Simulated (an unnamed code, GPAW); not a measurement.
# HfBr (model structure) sheet: optical absorption, part 2 of 2

Wanted: the polarisability per area and the absorbance of a HfBr (model structure) sheet. The cell was made here by substitution or stacking, whether or not such a phase is known. The cell is first relaxed with the unnamed code.

GPAW 26.7.0; DFT, RPBE, plane-wave PAW (GPAW data sets), scalar-relativistic, RPA, optical limit.

So far: Starting point; Relaxation.

**3. Ground state**

The self-consistent density comes first; it also tells whether there is a gap, which decides the occupations and the need for a Drude term.

This step: DFT, RPBE, plane-wave PAW (GPAW data sets), scalar-relativistic, ground state (GPAW 26.7.0).

The cell differs from the one that the last finished run ended in (c 36.483 → 22.341 Å).

The input, gs.py:

```python
from ase import Atoms
from ase.dft.bandgap import bandgap
from gpaw import GPAW, PW, FermiDirac

atoms = Atoms(['Hf', 'Hf', 'Br', 'Br'],
              cell=[[3.449325697709, 0.000000002864, 0.000000000000],
                    [-1.724662851335, 2.987203678710, 0.000000000000],
                    [0.000000000000, 0.000000000000, 22.341300550000]],
              scaled_positions=[[1.000000000000, 1.000000000000, 0.553867291400],
                                [0.333333333333, 0.666666666667, 0.446132708600],
                                [1.000000000000, 1.000000000000, 0.357491750400],
                                [0.333333333333, 0.666666666667, 0.642508249600]],
              pbc=[True, True, False])
atoms.calc = GPAW(mode=PW(400), xc='RPBE', kpts={'size': (8, 8, 1), 'gamma': True},
                  occupations=FermiDirac(0.05), maxiter=150, txt='gs.txt')
print('energy (eV)', atoms.get_potential_energy())
print('Fermi level (eV)', atoms.calc.get_fermi_level())
print('valence electrons', atoms.calc.get_number_of_electrons())
print('gap (eV)', bandgap(atoms.calc, output=None)[0])
print('direct gap (eV)', bandgap(atoms.calc, direct=True, output=None)[0])
atoms.calc.write('gs.gpw')
```

The run is started by

```
OMP_NUM_THREADS=1 python gs.py
```

Numbers of over 12 decimals in the logs are rounded to 6 here.

Log:

```text
__  _  _
 | _ |_)|_||  |
 |__||  | ||/\| - 26.7.0

Versions:
  Python: 3.12.14
  ASE:    3.29.0
  Numpy:  2.5.5
  Scipy:  1.18.1
  Libxc:  7.0.0

Input parameters:
  mode=PW(ecut=400.0),
  kpts=MonkhorstPack(size=(8, 8, 1), gamma=True),
  maxiter=150,
  occupations=Occupations(name='fermi-dirac', width=0.05, fixmagmom=False),
  xc=XC(name='RPBE')

Diagonalizing LCAO Hamiltonian
Converting LCAO to pw mode

       Br

            Hf

       Hf

            Br

Atoms  # Å, Bohr magnetons
|   | symbol |         x |        y |         z |    initial magnetic moments |
| 0 |     Hf |  1.724663 | 2.987204 | 12.374116 | ( 0.0000,  0.0000,  0.0000) |
| 1 |     Hf | -0.000000 | 1.991469 |  9.967185 | ( 0.0000,  0.0000,  0.0000) |
| 2 |     Br |  1.724663 | 2.987204 |  7.986831 | ( 0.0000,  0.0000,  0.0000) |
| 3 |     Br | -0.000000 | 1.991469 | 14.354470 | ( 0.0000,  0.0000,  0.0000) |

Unit cell  # Å
| periodic |         x |        y |         z |   lengths |     angles |
|      yes |  3.449326 | 0.000000 |  0.000000 |  3.449326 |  90.000000 |
|      yes | -1.724663 | 2.987204 |  0.000000 |  3.449326 |  90.000000 |
|       no |  0.000000 | 0.000000 | 22.341301 | 22.341301 | 120.000000 |

Number of symmetries: 6
Symmetry operations  # r_c * U_cc + t_c -> r_c
|   | kind |            matrix            |
| 0 |  σ   |  1, 1, 0,  0,-1, 0,  0, 0, 1 |
| 1 |  E   |  1, 0, 0,  0, 1, 0,  0, 0, 1 |
| 2 |  C3  |  0, 1, 0, -1,-1, 0,  0, 0, 1 |
| 3 |  σ   |  0,-1, 0, -1, 0, 0,  0, 0, 1 |
| 4 |  σ   | -1, 0, 0,  1, 1, 0,  0, 0, 1 |
| 5 |  C3  | -1,-1, 0,  1, 0, 0,  0, 0, 1 |

BZ-sampling:
  Number of BZ points: 64
  Number of IBZ points: 10

  Monkhorst-Pack size: [8, 8, 1]
  Monkhorst-Pack shift: [0.0625, 0.0625, 0.0]

K-points  # in reciprocal-cell coordinates
|   |                                coordinates |     weight |
| 0 | (  0.00000000,   0.00000000,   0.00000000) | 0.01562500 |
| 1 | (  0.12500000,   0.00000000,   0.00000000) | 0.09375000 |
| 2 | (  0.25000000,  -0.12500000,   0.00000000) | 0.09375000 |
| 3 | (  0.25000000,   0.00000000,   0.00000000) | 0.09375000 |
| 4 | (  0.37500000,  -0.12500000,   0.00000000) | 0.18750000 |
| 5 | (  0.37500000,   0.00000000,   0.00000000) | 0.09375000 |
| 6 | (  0.37500000,   0.37500000,   0.00000000) | 0.09375000 |
| 7 | (  0.50000000,   0.25000000,   0.00000000) | 0.09375000 |
| 8 | (  0.50000000,   0.37500000,   0.00000000) | 0.18750000 |
| 9 | (  0.50000000,   0.50000000,   0.00000000) | 0.04687500 |

Plane wave coefficients: 4225
Cutoff: 400.0 eV

Spin-components: 1 (collinear spins)
Bands:           27
Projectors:      22
Spin-degeneracy: 2
Datatype:        complex128

Parallelization:
  kpt:    1
  domain: 1
  band:   1

Density:
  Valence electrons: 38.0
  Components: 1
  Grid points: [ 16  16 105]
  Charge: 0.0  # |e|

Potential:
  Grid points: [ 16  16 105]

species:
  Hf:
    name:    Hafnium
    id:
    Z:       72.0
    valence: 12
    core:    60
    charge:  0.0  # [|e|]
    compensation charges:
      type: gauss
      rc: 0.41  # [Å]
      lmax: 2
    cutoffs:
      filter: 2.36  # [Å]
      core: 4.02  # [Å]
    projectors
    | kind |    occ | energy [eV] | rcut [Å] |
    |   5s |  2.000 |     -66.835 |    1.397 |
    |   6s |  2.000 |      -5.043 |    1.397 |
    |   5p |  6.000 |     -35.601 |    1.307 |
    |   6p |  0.000 |      -1.407 |    1.307 |
    |   5d |  2.000 |      -2.651 |    1.334 |
    |    d |        |      24.560 |    1.334 |

    Using partial waves for Hf as LCAO basis

  Br:
    name:    Bromine
    id:
    Z:       35.0
    valence: 7
    core:    28
    charge:  0.0  # [|e|]
    compensation charges:
      type: gauss
      rc: 0.35  # [Å]
      lmax: 2
    cutoffs:
      filter: 1.98  # [Å]
      core: 2.38  # [Å]
    projectors
    | kind |    occ | energy [eV] | rcut [Å] |
    |   4s |  2.000 |     -20.068 |    1.111 |
    |   4p |  5.000 |      -7.830 |    1.111 |
    |    s |        |       7.144 |    1.111 |
    |    p |        |      19.381 |    1.111 |
    |    d |        |       0.000 |    1.111 |

    Using partial waves for Br as LCAO basis

Reference energy: -961615.378708  # eV

eigensolver:
  PPCG
  Converge bands: occupied
  niter=2

density mixing:
  MSR1-Mixer
  Pratt-step length: 0.05
  Maximum mixing coefficient: 0.75
  Old densities: 10
  SVD Regularization: 0.005
  Good broyden scale: 1.0
  Trust region scale: 1.0
  Backstep threshold: 4.0
  History deletion threshold: 6.0
  Fourier metric: weight=20.0, sigma=0.015

occupation numbers:
  Fermi-Dirac:
    width: 0.0500  # eV

poisson solver:
  ecut: 3200.0  # eV

xc functional:
  name: RPBE with 2 nearest neighbor stencil

convergence criteria:
- Maximum [total energy] change in last 3 cyles: 0.0005 eV / valence electron
- Maximum integral of absolute [dens]ity change: 0.0001 electrons / valence electron
- Maximum integral of absolute [eigenst]ate change: 4e-08 eV^2 / valence electron
maximum number of iterations: 150

SCF iterations
|iter     |      energy | eigst |  dens |
|iter:   1||  -21.165387 | -0.20 |       |
|iter:   2||  -20.866524 | -2.06 | -1.21 |
|iter:   3||  -20.364261 | -1.05 | -1.26 |
|iter:   4||  -20.290445 | -1.77 | -1.61 |
|iter:   5||  -20.298241 | -3.13 | -2.06 |
|iter:   6||  -20.347343 | -2.45 | -2.28 |
|iter:   7||  -20.296648 | -2.71 | -1.89 |
|iter:   8||  -20.296749 | -4.27 | -3.09 |
|iter:   9||  -20.296767c| -5.07 | -3.50 |
|iter:  10||  -20.296761c| -5.54 | -3.76 |
|iter:  11||  -20.296760c| -6.03 | -4.19c|
|iter:  12||  -20.296760c| -6.49 | -4.74c|
|iter:  13||  -20.296760c| -6.94 | -5.51c|
|iter:  14||  -20.296760c| -7.38 | -6.05c|
|iter:  15||  -20.296760c| -7.64c| -6.45c|

Converged in 15 steps
Energy contributions relative to reference atoms: (reference = -961615.378708)

Energy contributions:
  Kinetic:          17.911211
  Coulomb:         -18.546316
  Zero:             -1.072977
  External:          0.000000
  Xc:              -18.576050
  Entropy:          -0.025255
  Spinorbit:         0.000000
  ----------------------------
  Free energy:     -20.309388
  Extrapolated:    -20.296760

dipole moment: (-18.190023, -19.788525, -0.000219)  # |e|*Ang

Fermi level: 1.016
Eigenvalues  # (at kpt = [0.000, 0.000, 0.000])
| band index |      eig [eV] | occ [0-2] |
|          0 |       -61.524 |     2.000 |
|        ... |               |           |
|         10 |        -5.906 |     2.000 |
|         11 |        -5.163 |     2.000 |
|         12 |        -2.135 |     2.000 |
|         13 |        -1.904 |     2.000 |
|         14 |        -1.904 |     2.000 |
|         15 |        -1.837 |     2.000 |
|         16 |        -1.837 |     2.000 |
|         17 |        -0.845 |     2.000 |
|         18 |         1.795 |     0.000 |
|         19 |         1.795 |     0.000 |
|         20 |         2.110 |     0.000 |
|         21 |         2.112 |     0.000 |
|         22 |         2.112 |     0.000 |
|         23 |         3.861 |     0.000 |
|         24 |         4.074 |     0.000 |
|         25 |         4.074 |     0.000 |
|         26 |         4.556 |     0.000 |

No gap
No difference between direct/indirect transitions
vacuum-level: 4.863  # V

--- standard output ---
energy (eV) -20.296760
Fermi level (eV) 1.015705
valence electrons 38.0
gap (eV) 0.0
direct gap (eV) 0.0
```

Numbers from this step:

* energy: -20.30 eV
* Fermi energy: 1.016 eV
* electrons: 38

There are states at the Fermi level within the smearing, so the occupations stay smeared and the carriers get a Drude term.

**4. Bands for the response**

At the fixed density, many empty bands are solved on the mesh of the response, since the spectrum sums over them.

This step: DFT, RPBE, plane-wave PAW (GPAW data sets), scalar-relativistic, bands at fixed density (GPAW 26.7.0).

The input, nscf.py:

```python
from ase.dft.bandgap import bandgap
from gpaw import GPAW, FermiDirac

calc = GPAW('gs.gpw').fixed_density(kpts={'size': (30, 30, 1), 'gamma': True}, nbands=67, convergence={'bands': 61},
                                    occupations=FermiDirac(0.05), txt='nscf.txt')
print('gap (eV)', bandgap(calc, output=None)[0])
print('direct gap (eV)', bandgap(calc, direct=True, output=None)[0])
print('top band over the Fermi level (eV)', min(calc.get_eigenvalues(kpt=k)[60] for k in range(len(calc.get_ibz_k_points()))) - calc.get_fermi_level())
calc.write('full.gpw', mode='all')
```

The run is started by

```
OMP_NUM_THREADS=1 python nscf.py
```

Log:

```text
Diagonalizing LCAO Hamiltonian
Converting LCAO to pw mode
convergence criteria:
- Maximum integral of absolute [eigenst]ate change: 4e-08 eV^2 / valence electron
maximum number of iterations: 150

SCF iterations
|iter     |      energy | eigst |  dens |
|iter:   1||             | +3.19 |       |
|iter:   2||             | +2.03 |       |
|iter:   3||             | +1.00 |       |
|iter:   4||             | -0.08 |       |
|iter:   5||             | -0.88 |       |
|iter:   6||             | -1.66 |       |
|iter:   7||             | -2.32 |       |
|iter:   8||             | -3.04 |       |
|iter:   9||             | -3.65 |       |
|iter:  10||             | -4.32 |       |
|iter:  11||             | -4.91 |       |
|iter:  12||             | -5.56 |       |
|iter:  13||             | -6.10 |       |
|iter:  14||             | -6.65 |       |
|iter:  15||             | -7.09 |       |
|iter:  16||             | -7.43c|       |
SCF steps: 16
  __  _  _
 | _ |_)|_||  |
 |__||  | ||/\| - 26.7.0

Versions:
  Python: 3.12.14
  ASE:    3.29.0
  Numpy:  2.5.5
  Scipy:  1.18.1
  Libxc:  7.0.0

Input parameters:
  mode=PW(ecut=400.0),
  convergence={'bands': 61},
  gpts=array([ 16,  16, 105]),
  kpts=MonkhorstPack(size=(30, 30, 1), gamma=True),
  maxiter=150,
  nbands=67,
  occupations=Occupations(name='fermi-dirac', width=0.05, fixmagmom=False),
  parallel={},
  xc=XC(name='RPBE')

--- standard output ---
gap (eV) 0.0
direct gap (eV) 0.0
top band over the Fermi level (eV) 16.264304
```

**5. Dielectric function, RPA**

Transitions between filled and empty bands, summed over the zone, give the optical response, so mesh, band count and broadening shape it.

The induced potential is part of this response.

This step: DFT, RPBE, plane-wave PAW (GPAW data sets), scalar-relativistic, RPA, optical limit (GPAW 26.7.0).

The input, df.py:

```python
from gpaw.response.df import DielectricFunction

df = DielectricFunction('full.gpw', frequencies={'type': 'nonlinear', 'domega0': 0.03, 'omega2': 8},
                        ecut=30,
                        eta=0.2,
                        nbands=61,
                        truncation='2D',
                        rate=0.1,
                        txt='df.txt')
for direction in ['x', 'z']:
    df.get_polarizability(xc='RPA', direction=direction, filename=f'df_{direction}.csv')
```

The run is started by

```
OMP_NUM_THREADS=1 python df.py
```

Log:

```text
Using integrator: PointIntegrator
NonLinearFrequencyDescriptor(from 0.000 to 82.780 eV, 523 points)
Nonperiodic BCs:  [False False  True]
Using integrator: PointIntegrator
NonLinearFrequencyDescriptor(from 0.000 to 82.780 eV, 523 points)
Nonperiodic BCs:  [False False  True]
Using integrator: PointIntegrator

Calculating chi0 body with:
    Ground state adapter containing:
    Number of spins: 1
    Number of kpoints: 900
    Number of irreducible kpoints: 91
    Number of completely occupied states: 18
    Number of partially occupied states: 20

    Linear response parametrization:
    q_c: [0.0, 0.0, 0.0]
    Number of frequency points: 523
    Planewave cutoff: 30.0
    Number of bands: 61
    Number of planewaves: 97
    Broadening (eta): 0.2

Integrating chi0 body.

Symmetries of q_c:
    Direct symmetries (Uq -> q): 6
    Indirect symmetries (TUq -> q): 6
In total 12 allowed symmetries.

91 groups of equivalent kpoints. 89.888889% reduction.

Integral kind: spectral function

Calculating chi0 optical extensions with:
    Ground state adapter containing:
    Number of spins: 1
    Number of kpoints: 900
    Number of irreducible kpoints: 91
    Number of completely occupied states: 18
    Number of partially occupied states: 20

    Linear response parametrization:
    Number of frequency points: 523
    Planewave cutoff: 30.0
    Number of bands: 61
    Number of planewaves: 97
    Broadening (eta): 0.2
Integrating chi0 head and wings.

Symmetries of q_c:
    Direct symmetries (Uq -> q): 6
    Indirect symmetries (TUq -> q): 6
In total 12 allowed symmetries.

91 groups of equivalent kpoints. 89.888889% reduction.

Integral kind: spectral function wings

Calculating drude chi0 with:
    Number of frequency points:523
    Plasma frequency decay rate: 0.1 eV

    Ground state adapter containing:
    Number of spins: 1
    Number of kpoints: 900
    Number of irreducible kpoints: 91
    Number of completely occupied states: 18
    Number of partially occupied states: 20

Symmetries of q_c:
    Direct symmetries (Uq -> q): 6
    Indirect symmetries (TUq -> q): 6
In total 12 allowed symmetries.

91 groups of equivalent kpoints. 89.888889% reduction.

Integral kind: intraband
Plasma frequency:
[[1.69-0.j 0.  -0.j 0.  +0.j]
 [0.  -0.j 1.69-0.j 0.  -0.j]
 [0.  +0.j 0.  -0.j 0.01+0.j]]
```

This step gave:

- strongest absorbance peak: 6.952 eV
- peak absorbance: 15.61 %

The absorbance of the free sheet, E ∥ x has structure finer than the step of the table below, so its rows give means over 1 eV, whole bins alone (the curve runs from 0.305 to 16.2 eV). Peaks (eV: height): 1.9: 10.2, 4.8: 13.2, 6.9: 15.6, 10.4: 13.1, 12.6: 11.2.

Table of absorbance of the free sheet, E ∥ x by photon energy; means over each step:

```
photon energy (eV)  absorbance of the free sheet, E ∥ x (%)
                 1                                     5.27
                 2                                     8.50
                 3                                     5.64
                 4                                     7.54
                 5                                     11.3
                 6                                     12.0
                 7                                     14.5
                 8                                     12.5
                 9                                     11.1
                10                                     12.0
                11                                     11.2
                12                                     10.5
                13                                     10.5
                14                                     9.62
                15                                     8.22
```

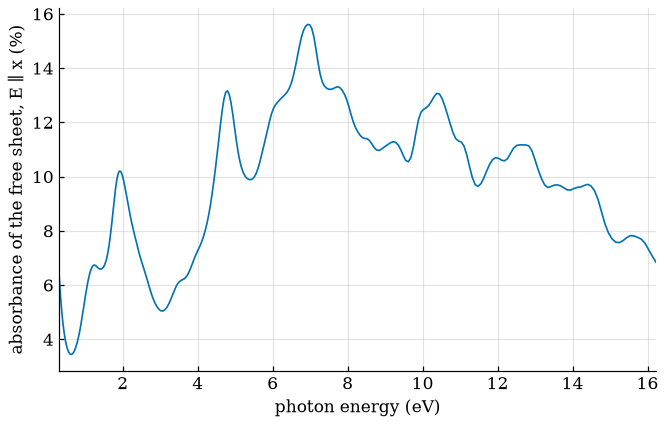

Absorbance of the free sheet, E ∥ x against photon energy.

The Im polarisability per area has structure finer than the step of the table below, so its rows give means over 1 eV, whole bins alone (the curve runs from 0.305 to 16.2 eV). Peaks (eV: height): E ∥ x 1.1: 9.66, 1.9: 9.44, 4.7: 5.02.

The Im polarisability per area by photon energy; means over each step:

```
photon energy (eV)  E ∥ x (Å)  E ∥ z (Å)
                 1       8.89    0.00183
                 2       7.48    0.00573
                 3       3.18     0.0119
                 4       3.20     0.0227
                 5       4.07     0.0472
                 6       3.59     0.0512
                 7       3.84     0.0687
                 8       2.83     0.0771
                 9       2.20      0.126
                10       2.16      0.214
                11       1.82      0.249
                12       1.54      0.244
                13       1.42      0.266
                14       1.20      0.370
                15      0.944      0.514
```

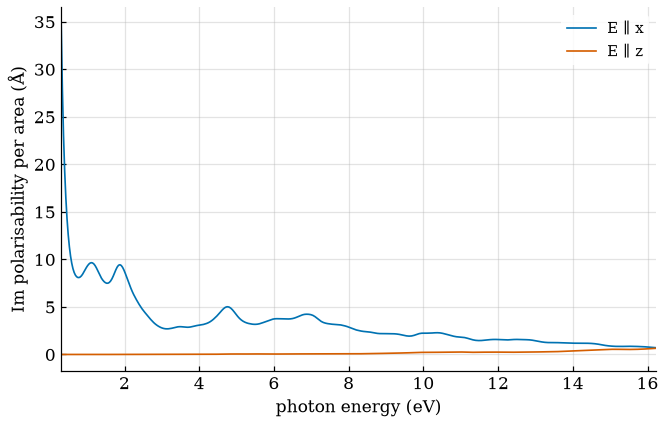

Im polarisability per area, plotted against photon energy.

Re polarisability per area against photon energy:

```
photon energy (eV)  E ∥ x (Å)  E ∥ z (Å)
                 1       4.72      0.590
                 2      0.282      0.598
                 3      0.695      0.613
                 4       2.18      0.627
                 5      0.335      0.638
                 6       1.03      0.652
                 7     -0.277      0.682
                 8     -0.897      0.701
                 9     -0.604      0.776
                10     -0.468      0.775
                11     -0.965      0.725
                12     -0.753      0.753
                13     -0.992      0.831
                14     -0.878      0.926
                15     -0.983      0.930
                16     -0.913      0.991
```

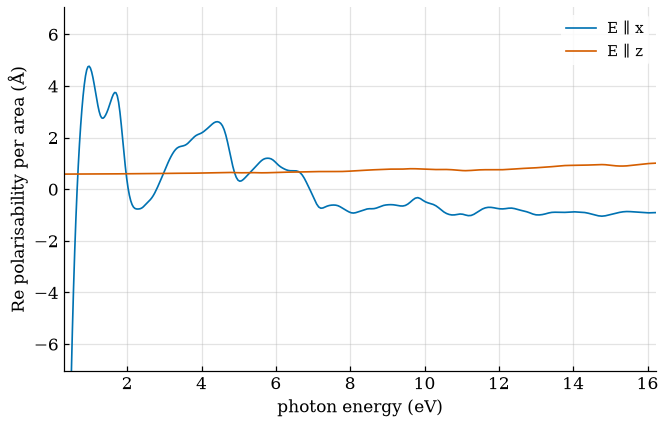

Re polarisability per area against photon energy.

**6. Outcome**

| Property | Result |
| --- | --- |
| strongest absorbance peak | 6.95 eV |
| peak absorbance | 15.6 % |

In words: At this level (RPBE, RPA) the HfBr sheet is metallic or nearly so and absorbs 8.2 % of green light at normal incidence. In the base run the highest peak of the absorbance, the carriers’ rise at the lowest energies apart, is 15.6 % of normally incident light, at 6.95 eV (E ∥ x, up to 16 eV). The carriers' damping of 0.1 eV is typed, not computed; it shapes the response at the lowest energies. The run has no spin polarisation; magnetic order or correlation, untested here, could change the spectrum. Spin-orbit coupling is left out although heavy atoms are present. The sum runs over mesh points, so small or evenly spaced maxima can still be ripples of the mesh. The curves end at 16 eV, about where the summed bands run out. GPAW gives the polarisability directly, with the Coulomb interaction cut off across the sheet. In this version of GPAW the matrix elements of the optical limit are incomplete, which can lower ε − 1 by up to a tenth where first-row anions or d states rule, and shift it by more in d metals. GPAW's carrier term has the form −ωp²/(ω + i·rate)², which damps like twice the rate and fails at low energy, so the curves leave the lowest energies out.

[Machine, clock and banner lines and Python warnings are left out of the logs.]

[Logs are printed without paths, hosts, clocks, repeated set-up lines and the standing remarks that a program may print on its own settings, such as how far it seeks lower states.]

[Hosts, paths, dates, database ids (printed as entryN), source tags and the programs' standing remarks are cut or masked in the printed files.]
